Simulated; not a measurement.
AlBH4SO: single-point calculation

The run: single-point calculation of AlBH4SO. Method and program: RKS wB97M-V/def2-TZVPP.

The geometry comes from this level: PBE0-D4/def2-TZVP.

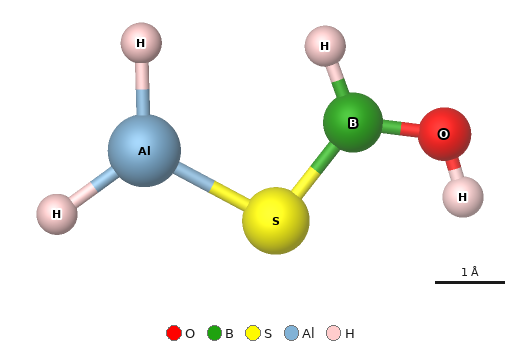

*The input geometry (ball-and-stick view, seen at a tilt). Sticks mark near contacts.*

The input
```yaml
crystal:
  periodic: [false, false, false]
  atoms:
    - {symbol: O, position_ang: [-1.049809, 1.955501, -1.092825]}
    - {symbol: B, position_ang: [-0.387527, 1.040500, -0.354869]}
    - {symbol: S, position_ang: [-0.494085, -0.736958, -0.763187]}
    - {symbol: Al, position_ang: [0.790029, -1.556931, 0.809455]}
    - {symbol: H, position_ang: [-1.555795, 1.579524, -1.819941]}
    - {symbol: H, position_ang: [0.262093, 1.438163, 0.564860]}
    - {symbol: H, position_ang: [1.474584, -0.592635, 1.854083]}
    - {symbol: H, position_ang: [0.960510, -3.127163, 0.802424]}
basis:
  gaussian: {orbitals: def2-TZVPP}
hamiltonian: {xc: {name: wB97M-V}}
```

Command:
```bash
dft run in.yaml --threads 2 --pin off --events-out ev --progress --plain --max-ram 4352MiB
```

What the program printed
```
Functional definition: wB97M-V
  name "wB97M-V"
  cite "Mardirossian & Head-Gordon, J. Chem. Phys. 144, 214110 (2016) doi:10.1063/1.4952647"
  cite "Becke, J. Chem. Phys. 107, 8554 (1997) doi:10.1063/1.475007"
  cite "Vydrov & Van Voorhis, J. Chem. Phys. 133, 244103 (2010) doi:10.1063/1.3521275"
  # Of w^i u^j: cxij and so on, Table III.
  parameter omega = 0.3/bohr
  parameter cx = 0.15
  parameter cx01 = 1.007
  parameter cx10 = 0.259
  parameter css00 = 0.443
  parameter css04 = -1.437
  parameter css10 = -4.535
  parameter css20 = -3.390
  parameter css43 = 4.278
  parameter cos00 = 1.000
  parameter cos10 = 1.358
  parameter cos20 = 2.924
  parameter cos21 = -8.812
  parameter cos60 = -1.390
  parameter cos61 = 9.142
  parameter b = 6.0
  parameter c = 0.01
  gx(w, u) = 1 - cx + cx01*u + cx10*w
  gss(w, u) = css00 + css04*u^4 + css10*w + css20*w^2 + css43*w^4*u^3
  gos(w, u) = cos00 + cos10*w + (cos20 + cos21*u)*w^2 + (cos60 + cos61*u)*w^6
  exchange = spin_sum(e_x_unif_sr(omega)*gx(b97_w, b97_u_x)) + cx*exact_x_sr(omega) + exact_x_lr(omega)
  correlation = spin_sum(e_c_pw_mod_same_spin*gss(b97_w, b97_u_same))
      + integral(e_c_pw_mod_opposite_spin*gos(b97_w_opposite, b97_u_opposite)) + vv10(b, c)
1119 factors; their error is unknown
265 factors; integrals over basis functions are off by at most 9.4e-6 eV
mean field evaluation 1: about -20219.5119 eV, gradient 4.5e1 eV
mean field evaluation 2: about -20219.1864 eV, gradient 5.0e1 eV
mean field evaluation 4: about -20223.1043 eV, gradient 1.6e0 eV
mean field evaluation 8: about -20223.1154 eV, gradient 7.1e-2 eV
mean field evaluation 16: about -20223.1231 eV, gradient 8.4e-5 eV
mean field -20223.12309362 eV, -743.1860659653 hartree, gradient 8.4e-5 eV, S^2 0.000000; 0 other end points of the search recorded, 0 dependent functions left out
reference -20223.12314793 eV, -743.1860679612 hartree; 23, 23 occupied and 179, 179 virtual orbitals, 1119 factors
Total energy: -20223.12314793 eV, -743.1860679612 hartree
```

Key numbers

- outcome: converged
- total energy: −20223.1231 eV
- SCF solution under orbital rotations: stable
- hardware: 2 threads of Intel Xeon, 31 GiB of memory available, shared host
- wall time: 5 s (CPU time 9.7 s)
- peak memory: 0.46 GiB
